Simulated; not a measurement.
# Field-gradient calculation, with input and output: KGaH4

The run: field-gradient calculation of KGaH4 (Pnma, 24 atoms in the cell). Method and program: DFT, PBE, plane waves, PAW, no spin polarisation.

The structure derives from a Materials Project entry. Figures and captions count atoms from 1; the log counts them from 0 in places.

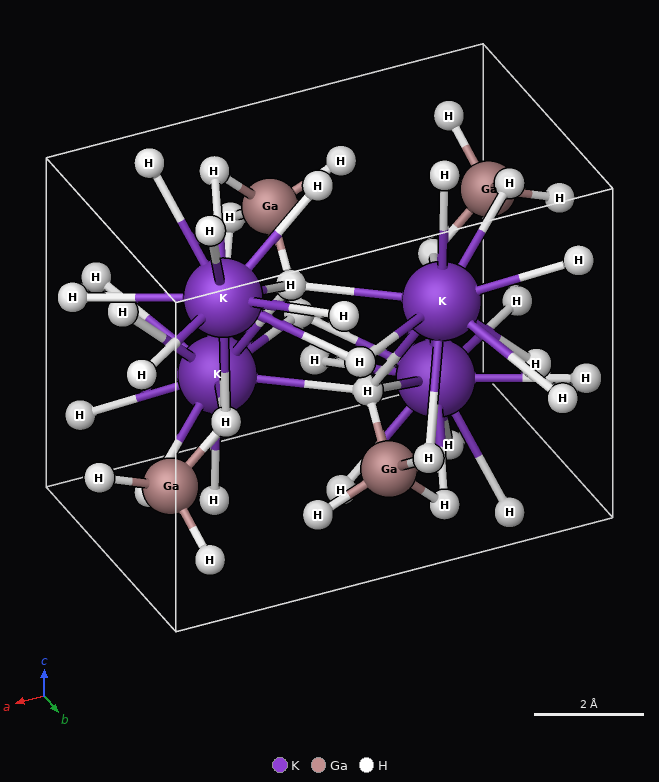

**Figure 1.** The structure as given in the input (ball-and-stick view of the cell of the calculation, seen at an oblique angle; bonded neighbours outside the cell are drawn too).

### The input
```yaml
crystal:
  lattice:
    - [8.97474368, 0.0, 0.0]
    - [0.0, 5.50905774, 0.0]
    - [0.0, 0.0, 7.22928235]
  atoms:
    - { symbol: K, position: [0.68236894, 0.25, 0.34180768] }
    - { symbol: K, position: [0.18236894, 0.25, 0.15819232] }
    - { symbol: K, position: [0.31763106, 0.75, 0.65819232] }
    - { symbol: K, position: [0.81763106, 0.75, 0.84180768] }
    - { symbol: Ga, position: [0.06195015, 0.25, 0.68969136] }
    - { symbol: Ga, position: [0.56195015, 0.25, 0.81030864] }
    - { symbol: Ga, position: [0.93804985, 0.75, 0.31030864] }
    - { symbol: Ga, position: [0.43804985, 0.75, 0.18969136] }
    - { symbol: H, position: [0.89934184, 0.25, 0.60693313] }
    - { symbol: H, position: [0.39934184, 0.25, 0.89306687] }
    - { symbol: H, position: [0.10065816, 0.75, 0.39306687] }
    - { symbol: H, position: [0.60065816, 0.75, 0.10693313] }
    - { symbol: H, position: [0.18906367, 0.25, 0.53783667] }
    - { symbol: H, position: [0.68906367, 0.25, 0.96216333] }
    - { symbol: H, position: [0.81093633, 0.75, 0.46216333] }
    - { symbol: H, position: [0.31093633, 0.75, 0.03783667] }
    - { symbol: H, position: [0.91687288, 0.98339693, 0.18233897] }
    - { symbol: H, position: [0.41687288, 0.51660307, 0.31766103] }
    - { symbol: H, position: [0.08312712, 0.48339693, 0.81766103] }
    - { symbol: H, position: [0.58312712, 0.01660307, 0.68233897] }
    - { symbol: H, position: [0.08312712, 0.01660307, 0.81766103] }
    - { symbol: H, position: [0.58312712, 0.48339693, 0.68233897] }
    - { symbol: H, position: [0.91687288, 0.51660307, 0.18233897] }
    - { symbol: H, position: [0.41687288, 0.98339693, 0.31766103] }
kpoints:
  mp_grid: { grid: [3, 5, 4] }
scf:
  occupations: { method: methfessel_paxton, width: 0.001 }
hamiltonian:
  xc: pbe
  pseudopotentials: { kind: paw }
output:
  forces: true
  stress: true
  populations: true
  efg:
    quadrupole_moments_barn: { K: 0.0603, Ga: 0.107, H: 0.00285783 }
    contact_densities: true
```

Launch command:
```bash
dft run input.yaml --threads 1 --pin off --max-ram 2560MiB --backend cpu --events-out ev --progress --plain --runs-dir out
```

### What the program printed
```
Engine: dft, aarch64-unknown-linux-gnu
Pseudopotentials: kind: paw
Pseudopotential: K, paw, valence charge 9, recommended cutoff 420 eV (normal), K.paw
Pseudopotential: Ga, paw, valence charge 13, recommended cutoff 420 eV (normal), Ga.paw
Pseudopotential: H, paw, valence charge 1, recommended cutoff 420 eV (normal), H.paw
Functional definition: PBE
  parameter kappa = 0.804
  parameter beta = 0.06672455060314922
  exchange = pbe_x(kappa = kappa, mu = beta*pi^2/3)
  correlation = pbe_c(beta = beta)
Crystal: 24 atoms, lattice volume = 357.433 Å³
Basis set: ecut = 420 eV, 6975 PW (Γ), exchange–correlation on 120×80×100 points (8 copies of the dense FFT grid, shifted against one another)
Bands: 76, of which v1, the nominal top of the filled ones, is band 52 counted from 1 (51 counted from 0)
Symmetry: 8 space group operations
Space group: Pnma (ITA 62), of the structure as read, at distance tolerance 7.1e-5 Å
k-points: 18 of 60
Non-local potential: K, projectors of the file, l = 0: 3, l = 1: 2, l = 2: 2
Non-local potential: Ga, projectors of the file, l = 0: 2, l = 1: 2, l = 2: 3, l = 3: 1
Non-local potential: H, projectors of the file, l = 0: 2, l = 1: 1
PAW form: soft (Blöchl's): semilocal exchange-correlation on the pseudo side does not see the compensation charge
PAW one-centre angular grid: K, 110 points (default); XC on 64 Gauss nodes
PAW one-centre angular grid: Ga, 590 points (default); XC on 64 Gauss nodes
PAW one-centre angular grid: H, 110 points (default); XC on 64 Gauss nodes
Initial density: superposition of atomic densities (neutral atoms: chi_scale 0, normalization atom), corrected by the library's trained network
Initial wavefunctions: pseudopotential atomic-orbital guess
Functional: x = pbe(κ = 0.804, μ = 0.2195149727645171), c = pbe(β = 0.06672455060314922)
SCF iter   1: F=—  HF=-21541.483821 eV  |F-HF|=—  |Δ(HF+E_count)|=         —  Δρ=8.51e-4  dr2=2.03e-3  ethr=1.77e-3  ⟨swp⟩=6.7  Hψ=6081  notcnv=0  defer=198
preconditioner: auto → Resta (q_TF=auto, 2.221 Å⁻¹)  ε∞=2.4  [insulator: Δε(μ)=5.026 eV  Ē_g=16.043 eV  σ=0.001 eV  W_gap=1.00  n_scr=64 (ndim 8)  ℏωp=19.2 eV  f_vac=0.033  D(μ)=0.00/eV (n_scr^D=0)  ε∞_Penn≈2.4]
SCF iter   2: F=—  HF=-21541.478900 eV  |F-HF|=—  |Δ(HF+E_count)|=   4.92e-3  S|Δr|=    0.00e0  Δρ=4.10e-4  dr2=4.68e-4  ethr=1.95e-6  ⟨swp⟩=3.1  Hψ=2723  notcnv=0  defer=325
SCF iter   3: F=—  HF=-21541.479702 eV  |F-HF|=—  |Δ(HF+E_count)|=   8.02e-4  S|Δr|=    0.00e0  Δρ=1.15e-4  dr2=4.05e-5  ethr=4.50e-7  ⟨swp⟩=3.0  Hψ=1740  notcnv=0  defer=325
SCF iter   4: F=—  HF=-21541.479593 eV  |F-HF|=—  |Δ(HF+E_count)|=   1.09e-4  S|Δr|=    0.00e0  Δρ=4.16e-5  dr2=5.61e-6  ethr=3.90e-8  ⟨swp⟩=2.1  Hψ=2016  notcnv=0  defer=325
SCF iter   5: F=—  HF=-21541.479601 eV  |F-HF|=—  |Δ(HF+E_count)|=   7.40e-6  S|Δr|=    0.00e0  Δρ=2.51e-5  dr2=1.88e-6  ethr=5.40e-9  ⟨swp⟩=2.0  Hψ=2067  notcnv=0  defer=325
SCF iter   6: F=-21541.479600 eV  HF=-21541.479600 eV  |F-HF|=1.44e-7  |Δ(HF+E_count)|=   7.61e-7  S|Δr|=    0.00e0  Δρ=4.41e-6  dr2=8.96e-8  ethr=9.62e-11  ⟨swp⟩=13.7  Hψ=9200  notcnv=0
SCF 1 converged in 6 iterations: F = -21541.479600 eV  dr2 = 8.96e-8
  greatest PAW one-centre occupation: 0.994 electrons in one spin orbital (limit 2), on the Ga atom at site 6 (counted from 0), in its partial waves of l = 2
SCF converged after 6 iterations
Stability not checked: this state was not tested for a lower state beside it, because cold or Methfessel-Paxton smearing, or corrected tetrahedra, fill the levels in a way that the test cannot read (fill_not_monotonic; see scf.lower_state_search)
Free energy (F): -21541.479600 eV
Harris-Foulkes:  -21541.479600 eV  (|F-HF|=1.44e-7)
Internal energy: -21541.479600 eV  (E = F + TS)
E sigma→0 (E₀):  -21541.479600 eV
Fermi energy:    2.875180 eV
Step filling:    the computed levels leave a gap of 5.0160 eV = 5016.0 smearing widths at the electron count; against every level under it full and every level over it empty, smearing changes F+E_penalty+E_count by +0.00e0 meV and its σ→0 estimate by +0.00e0 meV
--- Per-component energies (eV) ---
  E_band       = -992.195227
  E_kinetic    = 1695.267355
  E_local      = -12460.988797  (includes V_loc(G=0)·N_el)
  E_nonlocal   = 1768.452763
  E_hartree    = 5422.019696
  E_xc         = -961.816290
  E_vxc        = -1078.153860  (∫ρ·V_xc dr)
  E_paw        = -11085.402075  (= ΣΔE_a)
  E_vpaw       = -1760.783811  (= ΣTr[D̂ρ^β])
  E_aug_tail   = -0.019647  (compensation charges beyond the density's cutoff)
  E_ewald      = -5918.992605
  E_smearing   = -0.000000  (= −TS)
  E_closure    = -0.000000  (closes the sum)
  Σ components = -21541.479600   (vs F -21541.479600, Δ=0.00e0)
--- Forces (eV/Å), atoms counted from 1 ---
  atom   1  K     -0.01176438     0.00000000    -0.01963597
  atom   2  K     -0.01176438     0.00000000     0.01963597
  atom   3  K      0.01176438     0.00000000     0.01963597
  atom   4  K      0.01176438     0.00000000    -0.01963597
  atom   5  Ga     0.00868228     0.00000000    -0.00734874
  atom   6  Ga     0.00868228     0.00000000     0.00734874
  atom   7  Ga    -0.00868228    -0.00000000     0.00734874
  atom   8  Ga    -0.00868228     0.00000000    -0.00734874
  atom   9  H     -0.12625492     0.00000000    -0.05696204
  atom  10  H     -0.12625492     0.00000000     0.05696204
  atom  11  H      0.12625492     0.00000000     0.05696204
  atom  12  H      0.12625492     0.00000000    -0.05696204
  atom  13  H      0.09826379    -0.00000000    -0.09222265
  atom  14  H      0.09826379     0.00000000     0.09222265
  atom  15  H     -0.09826379     0.00000000     0.09222265
  atom  16  H     -0.09826379     0.00000000    -0.09222265
  atom  17  H     -0.01710048     0.11162387    -0.09158804
  atom  18  H     -0.01710048    -0.11162387     0.09158804
  atom  19  H      0.01710048     0.11162387     0.09158804
  atom  20  H      0.01710048    -0.11162387    -0.09158804
  atom  21  H      0.01710048    -0.11162387     0.09158804
  atom  22  H      0.01710048     0.11162387    -0.09158804
  atom  23  H     -0.01710048    -0.11162387    -0.09158804
  atom  24  H     -0.01710048     0.11162387     0.09158804
  max |Σ_I F_I| component: 1.39e-17 eV/Å
--- Stress (GPa, compression-positive) ---
        1.095400       0.000000       0.000000
        0.000000       1.099745       0.000000
        0.000000       0.000000       1.174827
  P = ⅓ Tr σ = 1.1233 GPa (11.233 kbar)
--- PAW observables at the nuclei: V_zz in 10²¹ V/m², potentials from the cell's mean, atoms counted from 1 ---
  atom   1  K  V_zz =    +0.423357   η = 0.9700   by run symmetry: allowed   C_q = +0.6173 MHz
            electrostatic potential = -2061.301400 V   contact ρ = 34766.768044 e/Å³
  atom   2  K  V_zz =    +0.423357   η = 0.9700   by run symmetry: allowed   C_q = +0.6173 MHz
            electrostatic potential = -2061.301400 V   contact ρ = 34766.768044 e/Å³
  atom   3  K  V_zz =    +0.423357   η = 0.9700   by run symmetry: allowed   C_q = +0.6173 MHz
            electrostatic potential = -2061.301400 V   contact ρ = 34766.768044 e/Å³
  atom   4  K  V_zz =    +0.423357   η = 0.9700   by run symmetry: allowed   C_q = +0.6173 MHz
            electrostatic potential = -2061.301400 V   contact ρ = 34766.768044 e/Å³
  atom   5  Ga V_zz =    -1.953846   η = 0.3387   by run symmetry: allowed   C_q = -5.0551 MHz
            electrostatic potential = -4125.426197 V   contact ρ = 187410.515999 e/Å³
  atom   6  Ga V_zz =    -1.953846   η = 0.3387   by run symmetry: allowed   C_q = -5.0551 MHz
            electrostatic potential = -4125.426197 V   contact ρ = 187410.515999 e/Å³
  atom   7  Ga V_zz =    -1.953846   η = 0.3387   by run symmetry: allowed   C_q = -5.0551 MHz
            electrostatic potential = -4125.426197 V   contact ρ = 187410.515999 e/Å³
  atom   8  Ga V_zz =    -1.953846   η = 0.3387   by run symmetry: allowed   C_q = -5.0551 MHz
            electrostatic potential = -4125.426197 V   contact ρ = 187410.515999 e/Å³
  atom   9  H  V_zz =    +1.107140   η = 0.0021   by run symmetry: allowed   C_q = +0.0765 MHz
            electrostatic potential = -38.123935 V   contact ρ = 2.873304 e/Å³
  atom  10  H  V_zz =    +1.107140   η = 0.0021   by run symmetry: allowed   C_q = +0.0765 MHz
            electrostatic potential = -38.123935 V   contact ρ = 2.873304 e/Å³
  atom  11  H  V_zz =    +1.107140   η = 0.0021   by run symmetry: allowed   C_q = +0.0765 MHz
            electrostatic potential = -38.123935 V   contact ρ = 2.873304 e/Å³
  atom  12  H  V_zz =    +1.107140   η = 0.0021   by run symmetry: allowed   C_q = +0.0765 MHz
            electrostatic potential = -38.123935 V   contact ρ = 2.873304 e/Å³
  atom  13  H  V_zz =    +1.030525   η = 0.0135   by run symmetry: allowed   C_q = +0.0712 MHz
            electrostatic potential = -38.114857 V   contact ρ = 2.871615 e/Å³
  atom  14  H  V_zz =    +1.030525   η = 0.0135   by run symmetry: allowed   C_q = +0.0712 MHz
            electrostatic potential = -38.114857 V   contact ρ = 2.871615 e/Å³
  atom  15  H  V_zz =    +1.030525   η = 0.0135   by run symmetry: allowed   C_q = +0.0712 MHz
            electrostatic potential = -38.114857 V   contact ρ = 2.871615 e/Å³
  atom  16  H  V_zz =    +1.030525   η = 0.0135   by run symmetry: allowed   C_q = +0.0712 MHz
            electrostatic potential = -38.114857 V   contact ρ = 2.871615 e/Å³
  atom  17  H  V_zz =    +0.945019   η = 0.0167   by run symmetry: allowed   C_q = +0.0653 MHz
            electrostatic potential = -38.123483 V   contact ρ = 2.879675 e/Å³
  atom  18  H  V_zz =    +0.945019   η = 0.0167   by run symmetry: allowed   C_q = +0.0653 MHz
            electrostatic potential = -38.123483 V   contact ρ = 2.879675 e/Å³
  atom  19  H  V_zz =    +0.945019   η = 0.0167   by run symmetry: allowed   C_q = +0.0653 MHz
            electrostatic potential = -38.123483 V   contact ρ = 2.879675 e/Å³
  atom  20  H  V_zz =    +0.945019   η = 0.0167   by run symmetry: allowed   C_q = +0.0653 MHz
            electrostatic potential = -38.123483 V   contact ρ = 2.879675 e/Å³
  atom  21  H  V_zz =    +0.945019   η = 0.0167   by run symmetry: allowed   C_q = +0.0653 MHz
            electrostatic potential = -38.123483 V   contact ρ = 2.879675 e/Å³
  atom  22  H  V_zz =    +0.945019   η = 0.0167   by run symmetry: allowed   C_q = +0.0653 MHz
            electrostatic potential = -38.123483 V   contact ρ = 2.879675 e/Å³
  atom  23  H  V_zz =    +0.945019   η = 0.0167   by run symmetry: allowed   C_q = +0.0653 MHz
            electrostatic potential = -38.123483 V   contact ρ = 2.879675 e/Å³
  atom  24  H  V_zz =    +0.945019   η = 0.0167   by run symmetry: allowed   C_q = +0.0653 MHz
            electrostatic potential = -38.123483 V   contact ρ = 2.879675 e/Å³
--- Band table (eV; the first three rows and the last of 18) ---
  k-point 0: bands = ["-27.5989", "-27.5962", "-27.5948", "-27.5942", "-11.4869", "-11.4828", "-11.4820", "-11.4807", "-11.4797", "-11.4751", "-11.4748", "-11.4708", "-11.4690", "-11.4616", "-11.4611", "-11.4555", "-11.3577", "-11.3499", "-11.3433", "-11.3354", "-11.3345", "-11.3313", "-11.3265", "-11.3251", "-11.1452", "-11.1206", "-11.1202", "-11.1184", "-11.1021", "-11.0887", "-11.0788", "-11.0738", "-11.0711", "-11.0703", "-11.0672", "-11.0647", "-5.5280", "-4.9333", "-4.6870", "-4.4844", "-1.3296", "-1.0817", "-0.5191", "-0.4830", "-0.4795", "-0.3975", "-0.3531", "0.0743", "0.1040", "0.1434", "0.1683", "0.3672", "5.4395", "5.8556", "5.9458", "6.1536", "6.3975", "6.4241", "6.5776", "6.8831", "6.9354", "7.4547", "7.6155", "7.7063", "7.8725", "8.1106", "8.3625", "8.5244", "9.1559", "9.1596", "9.2773", "9.4597", "9.7670", "9.8767", "9.9269", "9.9932"]
  k-point 1: bands = ["-27.5983", "-27.5958", "-27.5956", "-27.5944", "-11.4850", "-11.4818", "-11.4807", "-11.4802", "-11.4787", "-11.4748", "-11.4731", "-11.4723", "-11.4710", "-11.4624", "-11.4592", "-11.4554", "-11.3565", "-11.3509", "-11.3445", "-11.3401", "-11.3356", "-11.3318", "-11.3263", "-11.3252", "-11.1465", "-11.1197", "-11.1171", "-11.1154", "-11.1041", "-11.0932", "-11.0834", "-11.0746", "-11.0723", "-11.0690", "-11.0657", "-11.0642", "-5.4267", "-4.9757", "-4.6922", "-4.5162", "-1.3245", "-0.9682", "-0.8352", "-0.3467", "-0.3399", "-0.2957", "-0.2070", "-0.0840", "-0.0000", "0.0606", "0.0788", "0.3115", "5.6219", "5.7713", "5.7969", "6.1440", "6.5546", "6.5643", "6.6151", "7.0255", "7.1786", "7.4446", "7.5913", "7.7312", "7.9516", "8.3542", "8.4107", "8.6250", "8.8967", "8.9862", "9.2254", "9.3698", "9.4801", "9.6720", "9.7121", "9.9069"]
  k-point 2: bands = ["-27.5970", "-27.5970", "-27.5950", "-27.5950", "-11.4806", "-11.4806", "-11.4804", "-11.4804", "-11.4761", "-11.4761", "-11.4750", "-11.4750", "-11.4658", "-11.4658", "-11.4564", "-11.4564", "-11.3535", "-11.3535", "-11.3452", "-11.3452", "-11.3347", "-11.3347", "-11.3257", "-11.3257", "-11.1399", "-11.1399", "-11.1041", "-11.1041", "-11.1005", "-11.1005", "-11.0866", "-11.0866", "-11.0688", "-11.0688", "-11.0647", "-11.0647", "-5.1851", "-5.1851", "-4.6099", "-4.6099", "-1.1742", "-1.1742", "-0.5732", "-0.5732", "-0.2105", "-0.2105", "-0.1438", "-0.1438", "-0.0974", "-0.0974", "0.1456", "0.1456", "5.5046", "5.5046", "6.4272", "6.4272", "6.6594", "6.6594", "6.7775", "6.7775", "7.3091", "7.3091", "7.6578", "7.6578", "8.2417", "8.2417", "8.3846", "8.3846", "8.9100", "8.9100", "8.9784", "8.9784", "9.3758", "9.3758", "9.8331", "9.8331"]
  k-point 17: bands = ["-27.5963", "-27.5963", "-27.5954", "-27.5954", "-11.4835", "-11.4835", "-11.4798", "-11.4798", "-11.4736", "-11.4736", "-11.4712", "-11.4712", "-11.4630", "-11.4630", "-11.4594", "-11.4594", "-11.3440", "-11.3440", "-11.3408", "-11.3408", "-11.3354", "-11.3354", "-11.3314", "-11.3314", "-11.1472", "-11.1472", "-11.1319", "-11.1319", "-11.1049", "-11.1049", "-11.0773", "-11.0773", "-11.0701", "-11.0701", "-11.0619", "-11.0619", "-4.8981", "-4.8981", "-4.7172", "-4.7172", "-1.2380", "-1.2380", "-0.9102", "-0.9102", "-0.5910", "-0.5910", "-0.2175", "-0.2175", "0.0139", "0.0139", "0.2114", "0.2114", "6.0604", "6.0604", "6.3863", "6.3863", "7.0372", "7.0372", "7.3155", "7.3155", "7.6130", "7.6130", "8.2431", "8.2431", "8.4320", "8.4320", "8.7475", "8.7475", "8.7965", "8.7965", "9.1778", "9.1778", "9.6972", "9.6972", "9.9908", "9.9908"]
--- Löwdin populations: 24 sites ---
  site symbol       q [e]
     0      K      8.1148
     1      K      8.1148
     2      K      8.1148
     3      K      8.1148
     4     Ga     13.1553
     5     Ga     13.1553
     6     Ga     13.1553
     7     Ga     13.1553
     8      H      1.1536
     9      H      1.1536
    10      H      1.1536
    11      H      1.1536
    12      H      1.1623
    13      H      1.1623
    14      H      1.1623
    15      H      1.1623
    16      H      1.1791
    17      H      1.1791
    18      H      1.1791
    19      H      1.1791
    20      H      1.1791
    21      H      1.1791
    22      H      1.1791
    23      H      1.1791
  spilling = 0.002149 (of n_electrons = 104.000000)
```

### File populations.tsv
```
# site	symbol	l	j	q
# orbitals = lowdin
# n_electrons = 104.000000
# spilling = 0.002149
0	K	0_3S	-	1.986488
0	K	0_4S	-	0.141282
0	K	1_3P	-	5.987011
1	K	0_3S	-	1.986488
1	K	0_4S	-	0.141282
1	K	1_3P	-	5.987011
2	K	0_3S	-	1.986488
2	K	0_4S	-	0.141282
2	K	1_3P	-	5.987011
3	K	0_3S	-	1.986488
3	K	0_4S	-	0.141282
3	K	1_3P	-	5.987011
4	Ga	0_4S	-	1.002323
4	Ga	1_4P	-	2.181657
4	Ga	2_3D	-	9.971291
5	Ga	0_4S	-	1.002323
5	Ga	1_4P	-	2.181657
5	Ga	2_3D	-	9.971291
6	Ga	0_4S	-	1.002323
6	Ga	1_4P	-	2.181657
6	Ga	2_3D	-	9.971291
7	Ga	0_4S	-	1.002323
7	Ga	1_4P	-	2.181657
7	Ga	2_3D	-	9.971291
8	H	0_1S	-	1.153602
9	H	0_1S	-	1.153602
10	H	0_1S	-	1.153602
11	H	0_1S	-	1.153602
12	H	0_1S	-	1.162289
13	H	0_1S	-	1.162289
14	H	0_1S	-	1.162289
15	H	0_1S	-	1.162289
16	H	0_1S	-	1.179087
17	H	0_1S	-	1.179087
18	H	0_1S	-	1.179087
19	H	0_1S	-	1.179087
20	H	0_1S	-	1.179087
21	H	0_1S	-	1.179087
22	H	0_1S	-	1.179087
23	H	0_1S	-	1.179087
```

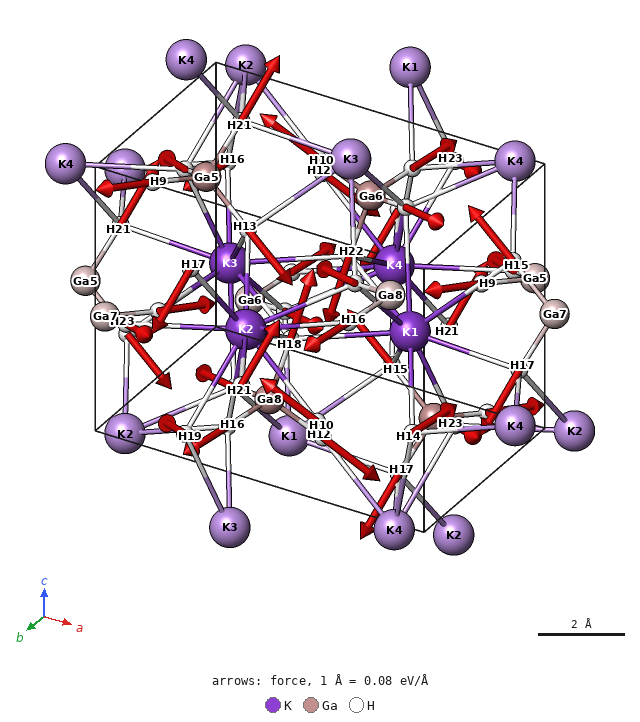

**Figure 2.** Forces on the atoms as red arrows (ball-and-stick view of the cell of the calculation, seen at an oblique angle; neighbours outside the cell are drawn fainter; atoms are numbered from 1 in the order of the input). The largest act on H17, H18, H19, H20, H21, H22 and 2 more (0.15 eV/Å); H9, H10, H11, H12 (0.14 eV/Å); H13, H14, H15, H16 (0.13 eV/Å). The geometry is not a stationary point of this energy.

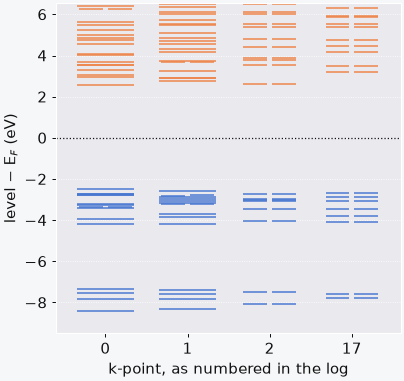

**Figure 3.** Kohn–Sham levels near the Fermi level (dotted) at the few k-points that the log prints; levels within 0.02 eV of each other stand side by side. Among these points the highest filled and lowest empty levels are 5.07 eV apart; the gap on the full mesh, 5.02 eV, has an edge at a point that isn't printed.

### Key numbers

```csv
quantity,value
outcome,converged
space group (tolerance 0.01 Å),Pnma (62)
electrons treated,104
free energy,−21541.4796 eV
Fermi energy,2.875 eV
gap on the k-point mesh,5.02 eV
pressure,1.12 GPa
field gradient V_zz (10²¹ V/m²),"K 0.42, K 0.42, K 0.42, K 0.42, Ga −1.95, Ga −1.95, Ga −1.95, Ga −1.95 (the first 8 of 24 sites)"
largest force (length of the vector),0.145 eV/Å
hardware,"1 thread of Arm Neoverse V2, 24 GiB of memory available, shared host"
wall time,35 s
peak memory,0.75 GiB
```

### Notes

Settings chosen away from the usual ones: scf.occupations.method = "methfessel_paxton", scf.occupations.width = 0.001.
